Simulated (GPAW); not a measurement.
```xyz
1
Lattice="-1.8724 -0.0892 1.8435 0.1575 2.0190 1.9118 -1.9672 2.0454 -0.1839" Properties=species:S:1:pos:R:3 pbc="T T T"
Mo    0.0000    0.0000    0.0000
```

Space group P-1; computed pressure about −14 GPa in this cell.

All numbers below come from GPAW Kohn-Sham DFT of a periodic cell, LDA, GPAW PAW data sets (gpaw-data 1.2.1) in GPAW 26.7.0.

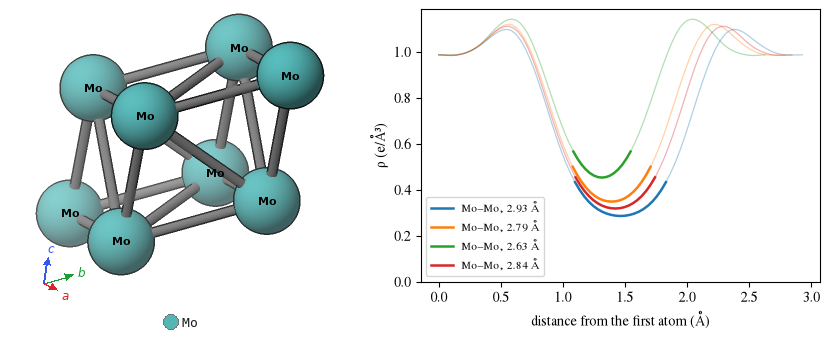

Mo. Valence charge density (pseudo) along straight lines between neighbouring atoms. Thin, pale parts lie inside the atomic spheres. The structure is drawn too.

The density is the valence pseudo-density of a PAW calculation; it isn't the true density close to the nuclei.

Compare the contacts.

Mo–Mo (2.93 Å): ρ at the midpoint is about 0.29 e/Å³.
Mo–Mo (2.79 Å): ρ at the midpoint is about 0.35 e/Å³.
Mo–Mo (2.63 Å): ρ at the midpoint is about 0.45 e/Å³.
Mo–Mo (2.84 Å): ρ is about 0.32 e/Å³ halfway.

Run time: the GPAW run behind this took 3.7 min of wall time on one thread of Arm Neoverse N1. The host was shared with other jobs.
